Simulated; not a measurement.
# CuSiO3: further runs on the relaxed cell, part 2 of 3

Aim: for CuSiO3, compare with the cell as listed and measure the bulk modulus from energies at several volumes.

DFT PBE+D3(BJ), scalar-relativistic, plane waves, PAW.

## (4) The listed cell with its atoms relaxed

File input.yaml:

```yaml
crystal:
  lattice:
    - [8.958139, 0.0, 0.0]
    - [0.0, 2.860253, 0.0]
    - [0.0, 0.0, 4.918236]
  atoms:
    - { symbol: Si, position: [0.75, 0.5, 0.877859] }
    - { symbol: Si, position: [0.25, 0.5, 0.122141] }
    - { symbol: Cu, position: [0.5, 0.0, 0.5], spin: 0.72 }
    - { symbol: Cu, position: [0.0, 0.0, 0.5], spin: 0.72 }
    - { symbol: O, position: [0.597254, 0.5, 0.695657], spin: 0.14 }
    - { symbol: O, position: [0.402746, 0.5, 0.304343], spin: 0.14 }
    - { symbol: O, position: [0.902746, 0.5, 0.695657], spin: 0.14 }
    - { symbol: O, position: [0.097254, 0.5, 0.304343], spin: 0.14 }
    - { symbol: O, position: [0.25, 0.0, 0.945232] }
    - { symbol: O, position: [0.75, 0.0, 0.054768] }
basis:
  ecutwfc: 420
kpoints:
  mp_grid: { grid: [4, 12, 8] }
hamiltonian:
  xc: pbe
  dispersion: d3bj
scf:
  occupations: { method: gaussian, width: 0.02 }
output:
  forces: true
  stress: true
  eigenvalues: true
  populations: true
magnetization:
  spin_polarized: true
relax:
  adjacent_minimum: "off"
  f_tol: 0.01
  max_steps: 40
```

Launch:

```bash
> dft run input.yaml --threads 2 --pin off --max-ram 5120MiB --backend cpu --events-out ev --progress --plain --runs-dir out
```

Standard output, shortened:

```text
Warning: output.stress: scf.convergence.dr2_threshold = 1e-7 eV (the SCF's general default) is looser than the 1e-9 eV advised for a printed stress (1e-10 eV for each atom of the cell: 10). What an SCF threshold leaves in a stress goes as its square root, and in the free energy as the [...]
Warning: RAYON_NUM_THREADS=2 ignored (pool sized by the plan → 2); use --threads N
[...]
Pseudopotentials: kind: paw
Pseudopotential: Si, paw, valence charge 4, recommended cutoff 420 eV (normal), Si.paw
Pseudopotential: Cu, paw, valence charge 19, recommended cutoff 420 eV (normal), Cu.paw
[...]
    - { symbol: O, position: [0.09738957572122811, 0.49999999999999994, 0.3052632177195968] }
    - { symbol: O, position: [0.25, -5.918049435431389e-38, 0.946377725806812] }
    - { symbol: O, position: [0.75, -5.918049435431389e-38, 0.053622274193187894] }
--- Löwdin populations: 10 sites ---
  site symbol       q [e]    m [muB]
     0     Si      2.3099     0.0064
     1     Si      2.3099     0.0064
     2     Cu     17.8179     0.5845
     3     Cu     17.8179     0.5845
     4      O      6.8805     0.1859
     5      O      6.8805     0.1859
     6      O      6.8805     0.1859
     7      O      6.8805     0.1859
     8      O      6.7724     0.0259
     9      O      6.7724     0.0259
  spilling = 0.008265 (of n_electrons = 82.000000)
```

Run time: 2.1 min. Hardware: 2 threads of Arm Neoverse V2, shared host; peak memory 1.1 GiB.

Step by step:

| step | E - E(step 1) (eV/cell) | largest force component (eV/Å) |
| --- | --- | --- |
| 1 | 0.0000 | 0.0221 |
| 2 | -0.0002 | 0.0121 |
| 3 | -0.0003 | 0.0078 |

Step 1 is the start.

Per atom:

| atom | moment in the atom's sphere (μB) | Löwdin electrons |
| --- | --- | --- |
| Si1 | 0.01 | 2.31 |
| Si2 | 0.01 | 2.31 |
| Cu3 | 0.66 | 17.82 |
| Cu4 | 0.66 | 17.82 |
| O5 | 0.13 | 6.88 |
| O6 | 0.13 | 6.88 |
| O7 | 0.13 | 6.88 |
| O8 | 0.13 | 6.88 |
| O9 | 0.02 | 6.77 |
| O10 | 0.02 | 6.77 |

The Löwdin counts miss 0.68 of the 82 electrons, which the atomic orbitals do not span, so they are no charges.

## (5) The cell scaled to 0.97 of its volume

File input.yaml:

```yaml
crystal:
  lattice:
    - [8.5530446396, 0.0, 0.0]
    - [0.0, 2.8215159776, 0.0]
    - [0.0, 0.0, 4.6833639287]
  atoms:
    - { symbol: Si, position: [0.75, 0.5, 0.9047934063] }
    - { symbol: Si, position: [0.25, 0.5, 0.0952065937] }
    - { symbol: Cu, position: [0.5, 0.0, 0.5], spin: 0.72 }
    - { symbol: Cu, position: [0.0, 0.0, 0.5], spin: 0.72 }
    - { symbol: O, position: [0.5927887319, 0.5, 0.714708644], spin: 0.14 }
    - { symbol: O, position: [0.4072112681, 0.5, 0.285291356], spin: 0.14 }
    - { symbol: O, position: [0.9072112681, 0.5, 0.714708644], spin: 0.14 }
    - { symbol: O, position: [0.0927887319, 0.5, 0.285291356], spin: 0.14 }
    - { symbol: O, position: [0.25, 0.0, 0.909673268] }
    - { symbol: O, position: [0.75, 0.0, 0.090326732] }
basis:
  ecutwfc: 420
kpoints:
  mp_grid: { grid: [4, 12, 8] }
hamiltonian:
  xc: pbe
  dispersion: d3bj
scf:
  occupations: { method: gaussian, width: 0.02 }
output:
  forces: true
  stress: true
  eigenvalues: true
  populations: true
magnetization:
  spin_polarized: true
relax:
  adjacent_minimum: "off"
  f_tol: 0.01
  max_steps: 30
  cell: { stress_tol: 0.1, fix: [volume] }
```

Launch:

```bash
> dft run input.yaml --threads 2 --pin off --max-ram 5120MiB --backend cpu --events-out ev --progress --plain --runs-dir out
```

Standard output:

```text
Warning: RAYON_NUM_THREADS=2 ignored (pool sized by the plan → 2); use --threads N
[... 10 set-up lines as earlier in the session ...]
Crystal: 10 atoms, lattice volume = 113.022 Å³
Basis set: ecut = 420 eV, 2203 PW (Γ), exchange–correlation on 120×40×64 points (8 copies of the dense FFT grid, shifted against one another)
Bands: 52, of which v1, the nominal top of the filled ones, is band 41 counted from 1 (40 counted from 0)
[... 1 set-up line as earlier in the session ...]
Space group: Pmma (ITA 51), of the structure as read, at distance tolerance 4.8e-5 Å
Magnetic group: BNS 51.289 (UNI 387), of the structure as read, at distance tolerance 4.8e-5 Å
k-points: 105 of 384
[... 7 set-up lines as earlier in the session ...]
Initial density: superposition of atomic densities (chi_scale 0.1, normalization cell, long waves kept (reshape's long-wave potential 0.15 eV rms))
Starting moments: Σ|m| = 2 μB on 6 of 10 sites
[... 2 set-up lines as earlier in the session ...]
SCF iter   1: F=—  HF=-17934.266883 eV  |F-HF|=—  |Δ(HF+E_count)|=         —  Δρ=8.53e-2 (↑3.81e-2 ↓8.53e-2)  dr2=1.34e1  dr2_m=1.15e0  M=0.738 μB ∫|m|=0.802 μB  β_m=0.30  ethr=3.10e-3  ⟨swp⟩=6.3  Hψ=44640  notcnv=0  defer=5
preconditioner: auto → Kerker (q_TF=auto, 2.586 Å⁻¹)  [metal: Δε(μ)=0.026 eV  Ē_g=15.000 eV  σ=0.020 eV  W_gap=0.48  n_scr=26 (ndim 8)  ℏωp=28.4 eV  f_vac=0.014  D(μ)=2.07/eV (n_scr^D=10)]
spin=Collinear: Kerker preconditioning applied to the charge; magnetization (m = ρ↑ − ρ↓) channel mixes plain (no charge-response kernel on spin).
SCF iter   2: F=—  HF=-17932.047188 eV  |F-HF|=—  |Δ(HF+E_count)|=    2.22e0  Δρ=3.57e-2 (↑2.76e-2 ↓3.57e-2)  dr2=4.18e0  dr2_m=1.31e-1  M=1.242 μB ∫|m|=1.308 μB  β_m=0.30  ethr=3.10e-3  ⟨swp⟩=2.5  Hψ=22234  notcnv=0  defer=1003
SCF iter   3: F=—  HF=-17931.431643 eV  |F-HF|=—  |Δ(HF+E_count)|=   6.16e-1  Δρ=2.13e-2 (↑1.56e-2 ↓2.13e-2)  dr2=1.45e0  dr2_m=5.57e-2  M=1.405 μB ∫|m|=1.474 μB  β_m=0.30  ethr=3.10e-3  ⟨swp⟩=3.0  Hψ=20170  notcnv=0  defer=935
SCF iter   4: F=—  HF=-17931.405688 eV  |F-HF|=—  |Δ(HF+E_count)|=   2.60e-2  Δρ=2.25e-2 (↑1.18e-2 ↓2.25e-2)  dr2=4.36e-1  dr2_m=1.82e-1  M=1.811 μB ∫|m|=1.889 μB  β_m=1.00  ethr=1.76e-3  ⟨swp⟩=2.9  Hψ=17613  notcnv=0  defer=917
SCF iter   5: F=—  HF=-17931.497842 eV  |F-HF|=—  |Δ(HF+E_count)|=   9.22e-2  Δρ=1.04e-2 (↑6.15e-3 ↓1.04e-2)  dr2=9.17e-2  dr2_m=4.76e-2  M=2.000 μB ∫|m|=2.118 μB  β_m=1.00  ethr=5.32e-4  ⟨swp⟩=3.0  Hψ=21007  notcnv=0  defer=903
SCF iter   6: F=—  HF=-17931.521171 eV  |F-HF|=—  |Δ(HF+E_count)|=   2.33e-2  Δρ=4.57e-3 (↑3.71e-3 ↓4.57e-3)  dr2=5.66e-2  dr2_m=5.76e-4  M=2.000 μB ∫|m|=2.133 μB  β_m=0.30  ethr=1.12e-4  ⟨swp⟩=2.1  Hψ=11964  notcnv=0  defer=901
SCF iter   7: F=—  HF=-17931.575191 eV  |F-HF|=—  |Δ(HF+E_count)|=   5.40e-2  Δρ=4.11e-3 (↑2.86e-3 ↓4.11e-3)  dr2=3.05e-2  dr2_m=7.58e-4  M=2.000 μB ∫|m|=2.133 μB  β_m=0.30  ethr=6.91e-5  ⟨swp⟩=3.0  Hψ=18229  notcnv=0  defer=901
SCF iter   8: F=—  HF=-17931.602953 eV  |F-HF|=—  |Δ(HF+E_count)|=   2.78e-2  Δρ=2.45e-3 (↑2.32e-3 ↓2.45e-3)  dr2=1.49e-2  dr2_m=1.46e-4  M=2.000 μB ∫|m|=2.136 μB  β_m=0.30  ethr=3.71e-5  ⟨swp⟩=2.0  Hψ=13672  notcnv=0  defer=959
SCF iter   9: F=—  HF=-17931.613436 eV  |F-HF|=—  |Δ(HF+E_count)|=   1.05e-2  Δρ=6.81e-4 (↑6.81e-4 ↓4.51e-4)  dr2=7.50e-4  dr2_m=1.80e-4  M=2.000 μB ∫|m|=2.139 μB  β_m=1.00  ethr=1.82e-5  ⟨swp⟩=2.0  Hψ=11268  notcnv=0  defer=959
SCF iter  10: F=—  HF=-17931.620068 eV  |F-HF|=—  |Δ(HF+E_count)|=   6.63e-3  Δρ=6.63e-4 (↑3.21e-4 ↓6.63e-4)  dr2=3.18e-4  dr2_m=9.74e-5  M=2.000 μB ∫|m|=2.142 μB  β_m=0.30  ethr=9.14e-7  ⟨swp⟩=2.1  Hψ=17056  notcnv=0  defer=959
SCF iter  11: F=—  HF=-17931.625071 eV  |F-HF|=—  |Δ(HF+E_count)|=   5.00e-3  Δρ=1.01e-3 (↑1.52e-4 ↓1.01e-3)  dr2=8.53e-4  dr2_m=2.28e-4  M=2.000 μB ∫|m|=2.143 μB  β_m=0.30  ethr=3.88e-7  ⟨swp⟩=2.0  Hψ=18842  notcnv=0  defer=959
SCF iter  12: F=—  HF=-17931.627310 eV  |F-HF|=—  |Δ(HF+E_count)|=   2.24e-3  Δρ=9.73e-4 (↑1.16e-4 ↓9.73e-4)  dr2=9.22e-4  dr2_m=2.06e-4  M=2.000 μB ∫|m|=2.144 μB  β_m=0.30  ethr=3.88e-7  ⟨swp⟩=2.3  Hψ=14058  notcnv=0  defer=959
SCF iter  13: F=—  HF=-17931.628205 eV  |F-HF|=—  |Δ(HF+E_count)|=   8.95e-4  Δρ=3.86e-4 (↑1.86e-4 ↓3.86e-4)  dr2=6.05e-5  dr2_m=8.11e-5  M=2.000 μB ∫|m|=2.144 μB  β_m=0.30  ethr=3.88e-7  ⟨swp⟩=2.0  Hψ=14931  notcnv=0  defer=959
SCF iter  14: F=—  HF=-17931.628723 eV  |F-HF|=—  |Δ(HF+E_count)|=   5.18e-4  Δρ=2.95e-4 (↑1.64e-4 ↓2.95e-4)  dr2=2.36e-5  dr2_m=5.23e-5  M=2.000 μB ∫|m|=2.144 μB  β_m=0.30  ethr=7.38e-8  ⟨swp⟩=2.1  Hψ=17751  notcnv=0  defer=959
SCF iter  15: F=—  HF=-17931.628990 eV  |F-HF|=—  |Δ(HF+E_count)|=   2.67e-4  Δρ=2.06e-4 (↑2.06e-4 ↓1.19e-4)  dr2=7.36e-6  dr2_m=2.62e-5  M=2.000 μB ∫|m|=2.145 μB  β_m=0.30  ethr=2.88e-8  ⟨swp⟩=2.0  Hψ=18530  notcnv=0  defer=959
Mixer restart at iter 15: flushing history
spin-set hold released at iteration 15 (site moments contracting): the magnetisation degrees of freedom join the quasi-Newton model from the next iteration; the mixer history was flushed
SCF iter  16: F=—  HF=-17931.629123 eV  |F-HF|=—  |Δ(HF+E_count)|=   1.33e-4  Δρ=1.52e-4 (↑1.47e-4 ↓1.52e-4)  dr2=1.51e-6  dr2_m=2.25e-5  M=2.000 μB ∫|m|=2.145 μB  β_m=0.65  ethr=8.98e-9  ⟨swp⟩=2.0  Hψ=18529  notcnv=0  defer=959
SCF iter  17: F=—  HF=-17931.629281 eV  |F-HF|=—  |Δ(HF+E_count)|=   1.58e-4  Δρ=1.14e-4 (↑9.92e-5 ↓1.14e-4)  dr2=2.48e-5  dr2_m=2.33e-7  M=2.000 μB ∫|m|=2.145 μB  β_m=0.53  ethr=1.84e-9  ⟨swp⟩=3.1  Hψ=23314  notcnv=0  defer=959
SCF iter  18: F=—  HF=-17931.629133 eV  |F-HF|=—  |Δ(HF+E_count)|=   1.48e-4  Δρ=6.22e-5 (↑9.92e-6 ↓6.22e-5)  dr2=4.63e-6  dr2_m=8.67e-7  M=2.000 μB ∫|m|=2.145 μB  β_m=0.59  ethr=1.84e-9  ⟨swp⟩=3.0  Hψ=19960  notcnv=0  defer=959
SCF iter  19: F=—  HF=-17931.629132 eV  |F-HF|=—  |Δ(HF+E_count)|=   6.66e-7  Δρ=1.08e-5 (↑5.41e-6 ↓1.08e-5)  dr2=4.03e-7  dr2_m=2.75e-8  M=2.000 μB ∫|m|=2.145 μB  β_m=0.66  ethr=1.84e-9  ⟨swp⟩=2.2  Hψ=14305  notcnv=0  defer=959
iter 20 did not close the SCF: its close was put off until two iterations running show no level that it waits for move by more than its bar (scf_convergence_deferred on its scf_iter line)
SCF iter  20: F=-17931.629132 eV  HF=-17931.629132 eV  |F-HF|=3.57e-9  |Δ(HF+E_count)|=   3.77e-8  Δρ=4.02e-6 (↑2.89e-6 ↓4.02e-6)  dr2=5.29e-8  dr2_m=1.90e-9  M=2.000 μB ∫|m|=2.145 μB  β_m=0.83  ethr=1.22e-10  ⟨swp⟩=10.9  Hψ=50075  notcnv=0
iter 21 did not close the SCF: its close was put off until two iterations running show no level that it waits for move by more than its bar (scf_convergence_deferred on its scf_iter line)
SCF iter  21: F=-17931.629132 eV  HF=-17931.629132 eV  |F-HF|=9.79e-9  |Δ(HF+E_count)|=   1.71e-8  Δρ=2.43e-6 (↑2.43e-6 ↓2.29e-6)  dr2=1.90e-8  dr2_m=1.17e-10  M=2.000 μB ∫|m|=2.145 μB  β_m=0.82  ethr=6.45e-11  ⟨swp⟩=2.0  Hψ=34718  notcnv=0
SCF iter  22: F=-17931.629132 eV  HF=-17931.629132 eV  |F-HF|=1.64e-10  |Δ(HF+E_count)|=   2.18e-9  Δρ=8.39e-7 (↑4.48e-7 ↓8.39e-7)  dr2=2.17e-9  dr2_m=1.04e-10  M=2.000 μB ∫|m|=2.145 μB  ethr=2.32e-11  ⟨swp⟩=1.6  Hψ=27480  notcnv=0
SCF 1 converged in 22 iterations: F = -17931.629132 eV  dr2 = 2.17e-9
relax step   1: F+E_penalty+E_count = -17931.62913218 eV  Δ(F+E_penalty+E_count) = +0.000e0 eV  max|allowed force component| = 4.616e-1 eV/Å  Δτ_max = 0.0000 Å  P = +5.690 GPa  Ω = 113.022 Å³  fix = [volume]  reactions: volume +5.690 GPa  (22 SCF iters, dr2 threshold 1.00e-7 eV, accepted)
[... from here on, the SCF cycles and remarks between the steps are left out ...]
relax step   2: F+E_penalty+E_count = -17931.66246131 eV  Δ(F+E_penalty+E_count) = -3.333e-2 eV  max|allowed force component| = 2.992e-1 eV/Å  Δτ_max = 0.0318 Å  P = +3.625 GPa  Ω = 113.022 Å³  energy of the carried Pulay correction = +3.066e-16 eV  fix = [volume]  reactions: volume +3.625 GPa  (7 SCF iters, dr2 threshold 1.00e-6 eV, accepted)
relax step   3: F+E_penalty+E_count = -17931.67567500 eV  Δ(F+E_penalty+E_count) = -1.321e-2 eV  max|allowed force component| = 7.668e-2 eV/Å  Δτ_max = 0.0322 Å  P = +1.506 GPa  Ω = 113.022 Å³  fix = [volume]  reactions: volume +1.506 GPa  (7 SCF iters, dr2 threshold 1.00e-6 eV, accepted)
relax step   4: F+E_penalty+E_count = -17931.67625098 eV  Δ(F+E_penalty+E_count) = -5.760e-4 eV  max|allowed force component| = 4.404e-2 eV/Å  Δτ_max = 0.0030 Å  P = +1.334 GPa  Ω = 113.022 Å³  energy of the carried Pulay correction = +1.533e-16 eV  fix = [volume]  reactions: volume +1.334 GPa  (5 SCF iters, dr2 threshold 3.67e-7 eV, accepted)
relax step   5: F+E_penalty+E_count = -17931.67694716 eV  Δ(F+E_penalty+E_count) = -6.962e-4 eV  max|allowed force component| = 2.820e-2 eV/Å  Δτ_max = 0.0082 Å  P = +1.287 GPa  Ω = 113.022 Å³  energy of the carried Pulay correction = -7.664e-17 eV  fix = [volume]  reactions: volume +1.287 GPa  (6 SCF iters, dr2 threshold 1.21e-7 eV, accepted)
relax step   6: F+E_penalty+E_count = -17931.67702607 eV  Δ(F+E_penalty+E_count) = -7.891e-5 eV  max|allowed force component| = 8.271e-3 eV/Å  Δτ_max = 0.0026 Å  P = +1.261 GPa  Ω = 113.022 Å³  fix = [volume]  reactions: volume +1.261 GPa  (6 SCF iters, dr2 threshold 4.97e-8 eV, accepted)
relax step   7: F+E_penalty+E_count = -17931.67711708 eV  Δ(F+E_penalty+E_count) = -9.101e-5 eV  max|allowed force component| = 8.254e-3 eV/Å  Δτ_max = 0.0000 Å  P = +1.266 GPa  Ω = 113.022 Å³  fix = [volume]  reactions: volume +1.266 GPa  stress off target by 9.43e-2 GPa on what of the cell is left free  SCF on the basis re-selected at this cell (its energy is not comparable with the rows above)  (6 SCF iters)
basis re-selected at this cell: Δ(F+E_penalty+E_count) = -9.101e-5 eV, ΔP = +0.006 GPa vs the last step (what re-selecting the basis moved, of the pressure what is left beyond the Pulay correction that the steps carried, after the strain that the cell walked since its last selection, with what the two solves' SCF thresholds leave and, on support functions, any second-order correction that the steps lacked; it is no measure of the basis error at this ecutwfc). This SCF's stress stands 9.43e-2 GPa from its target on what of the cell is left free (relax.cell.stress_tol is 1.00e-1 GPa) and its largest allowed force component is 8.25e-3 eV/Å (relax.f_tol is 1.00e-2 eV/Å): within both
SCF converged after 6 iterations
Magnetization: 2.0000 μB (42.0000 up, 40.0000 down)
Absolute magnetization: 2.1173 μB (∫|ρ↑−ρ↓|, with the PAW one-centre terms)
Spin contamination: 0.0022 ħ² per cell (⟨S²⟩ above its minimum at these occupations)
Per-site moments (μB) at R_I (Å): [(0.0050370401734398515, 0.6709417061194674), (0.005037040173439907, 0.6709417061194677), (0.657284117949196, 0.7927246827957521), (0.6572841179491953, 0.792724682795752), (0.12774521765243196, 0.6709417061194674), (0.12774521765243207, 0.6709417061194677), (0.1277452176524322, 0.6709417061194677), (0.12774521765243238, 0.6709417061194679), (0.01980297065905292, 0.6902031089508371), (0.01980297065905285, 0.6902031089508374)]
Free energy (F): -17931.677117 eV
Harris-Foulkes:  -17931.677117 eV  (|F-HF|=7.28e-12)
Internal energy: -17931.677117 eV  (E = F + TS)
E sigma→0 (E₀):  -17931.677117 eV
Fermi energy:    7.869038 eV
--- Per-component energies (eV) ---
  E_band       = -1110.221072
  E_kinetic    = 1745.201514
  E_local      = -14031.067595  (includes V_loc(G=0)·N_el)
  E_nonlocal   = 1115.375325
  E_hartree    = 6032.204069
  E_xc         = -732.322410
  E_vxc        = -889.830425  (∫ρ·V_xc dr)
  E_paw        = -5297.496433  (= ΣΔE_a)
  E_vpaw       = -1114.323759  (= ΣTr[D̂ρ^β])
  E_aug_tail   = 0.015760  (compensation charges beyond the density's cutoff)
  E_ewald      = -6761.634110
  E_disp       = -1.953236  (pairwise vdW)
  E_smearing   = -0.000000  (= −TS)
  E_closure    = 0.000000  (closes the sum)
  Σ components = -17931.677117   (vs F -17931.677117, Δ=0.00e0)
--- Forces (eV/Å), atoms counted from 1 ---
  atom   1  Si     0.00000000    -0.00000000    -0.00374796
  atom   2  Si    -0.00000000     0.00000000     0.00374796
  atom   3  Cu     0.00000000     0.00000000     0.00000000
  atom   4  Cu     0.00000000    -0.00000000     0.00000000
  atom   5  O      0.00825415     0.00000000     0.00284963
  atom   6  O     -0.00825415    -0.00000000    -0.00284963
  atom   7  O     -0.00825415     0.00000000     0.00284963
  atom   8  O      0.00825415    -0.00000000    -0.00284963
  atom   9  O      0.00000000    -0.00000000    -0.00064664
  atom  10  O     -0.00000000     0.00000000     0.00064664
  max |Σ_I F_I| component: 1.73e-18 eV/Å
--- Stress (GPa, compression-positive) ---
        1.171856      -0.000000      -0.000000
       -0.000000       1.350557       0.000000
       -0.000000       0.000000       1.275940
  P = ⅓ Tr σ = 1.2661 GPa (12.661 kbar)
--- Band table (eV; the first three rows and the last of 210) ---
  k-point 0 ↑: bands = ["-105.2656", "-105.2656", "-63.0299", "-63.0299", "-62.9919", "-62.9919", "-61.8324", "-61.8324", "-13.5501", "-13.3262", "-11.7843", "-11.5825", "-11.2573", "-11.1114", "-1.1900", "-0.0274", "0.6923", "1.4057", "1.5181", "1.7432", "2.0439", "2.1660", "2.5441", "2.6709", "2.7182", "2.9381", "4.2509", "4.4460", "4.4987", "4.6066", "4.7353", "4.8561", "4.9212", "5.0370", "5.3720", "5.3745", "5.7278", "5.8414", "6.0196", "6.5319", "7.4147", "7.6507", "10.4182", "12.0388", "13.5218", "13.7049", "13.9148", "15.6742", "15.7795", "17.1476", "18.7380", "18.8823"]
[... 3 lines left out ...]
--- Relaxed structure (6 steps of the walk, 6 accepted, 1 SCFs on fresh bases) ---
  F+E_penalty+E_count = -17931.67711708 eV   max|allowed force component| = 8.254e-3 eV/Å   (the final SCF, on the basis selected at the relaxed cell)
  cell:  # Å, volume = 113.0215 Å³
    - [8.501790914625968, -8.730481749343269e-34, -1.3628063940956203e-33]
    - [-2.880049711639205e-34, 2.8441167224743165, 6.743528493081842e-34]
    - [-7.4622763902792354e-34, 1.1193414585418852e-33, 4.674157296153679]
  atoms:
    - { symbol: Si, position: [0.7499999999999999, 0.5, 0.9147941096885364] }
    - { symbol: Si, position: [0.25, 0.5, 0.08520589031146365] }
    - { symbol: Cu, position: [0.5, 1.2055920757720727e-34, 0.5] }
    - { symbol: Cu, position: [2.788766901115642e-20, 3.963936547223278e-34, 0.5] }
    - { symbol: O, position: [0.5907955373803714, 0.5, 0.7218233599931145] }
    - { symbol: O, position: [0.4092044626196286, 0.5, 0.2781766400068855] }
    - { symbol: O, position: [0.9092044626196285, 0.5, 0.7218233599931145] }
    - { symbol: O, position: [0.09079553738037137, 0.5, 0.2781766400068855] }
    - { symbol: O, position: [0.25, -2.054027176377854e-34, 0.8965706338269851] }
    - { symbol: O, position: [0.7499999999999999, -8.8798965305732e-34, 0.10342936617301504] }
--- Löwdin populations: 10 sites ---
  site symbol       q [e]    m [muB]
     0     Si      2.3202     0.0073
     1     Si      2.3202     0.0073
     2     Cu     17.8202     0.5875
     3     Cu     17.8202     0.5875
     4      O      6.8742     0.1849
     5      O      6.8742     0.1849
     6      O      6.8742     0.1849
     7      O      6.8742     0.1849
     8      O      6.7765     0.0240
     9      O      6.7765     0.0240
  spilling = 0.008160 (of n_electrons = 82.000000)
```

Wall time 4.3 min (2 threads of Arm Neoverse V2, shared host); peak memory 1 GiB.

The steps of the relaxation:

```csv
step,energy from step 1 (eV/cell),largest force component (eV/Å),pressure (GPa),volume (Å³)
1,0.0000,0.4616,5.69,113.02
2,-0.0333,0.2992,3.62,113.02
3,-0.0465,0.0767,1.51,113.02
4,-0.0471,0.0440,1.33,113.02
5,-0.0478,0.0282,1.29,113.02
6,-0.0479,0.0083,1.26,113.02
7,-0.0480,0.0083,1.27,113.02
```

Step 1 is the start. Step 7 repeats the geometry before it on a plane-wave basis chosen anew for that cell, so its energy need not be comparable with the rows above.

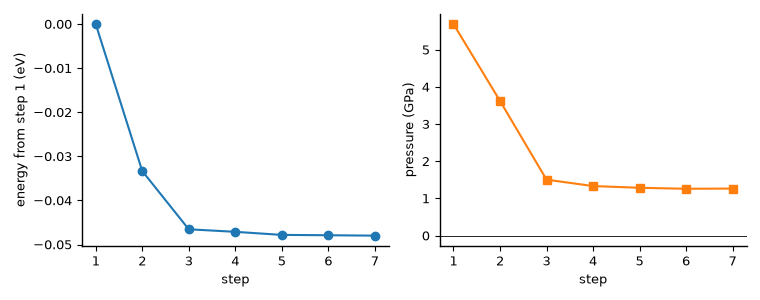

Energy and pressure along the relaxation.

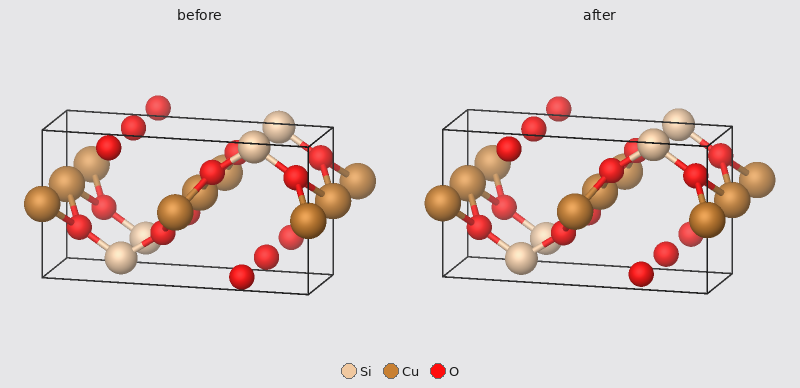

Before and after, at one scale. The change is too small to see at this scale.

|  | before | after | change |
| --- | --- | --- | --- |
| a (Å) | 8.553 | 8.502 | -0.6 % |
| b (Å) | 2.822 | 2.844 | +0.8 % |
| c (Å) | 4.683 | 4.674 | -0.2 % |
| volume (Å³/atom) | 11.30 | 11.30 | 0.0 % |
| shortest distance (Å) | 1.613 | 1.627 | +0.9 % |
| space group (0.01 Å) | Pmma | Pmma | same |

The run keeps the 8 symmetry operations of the start, so it could not have lowered the symmetry.

Per atom:

| atom | moment in the atom's sphere (μB) | Löwdin electrons |
| --- | --- | --- |
| Si1 | 0.01 | 2.32 |
| Si2 | 0.01 | 2.32 |
| Cu3 | 0.66 | 17.82 |
| Cu4 | 0.66 | 17.82 |
| O5 | 0.13 | 6.87 |
| O6 | 0.13 | 6.87 |
| O7 | 0.13 | 6.87 |
| O8 | 0.13 | 6.87 |
| O9 | 0.02 | 6.78 |
| O10 | 0.02 | 6.78 |

The Löwdin counts miss 0.67 of the 82 electrons, which the atomic orbitals do not span, so they are no charges.

(Part 2 of 3 ends here.)
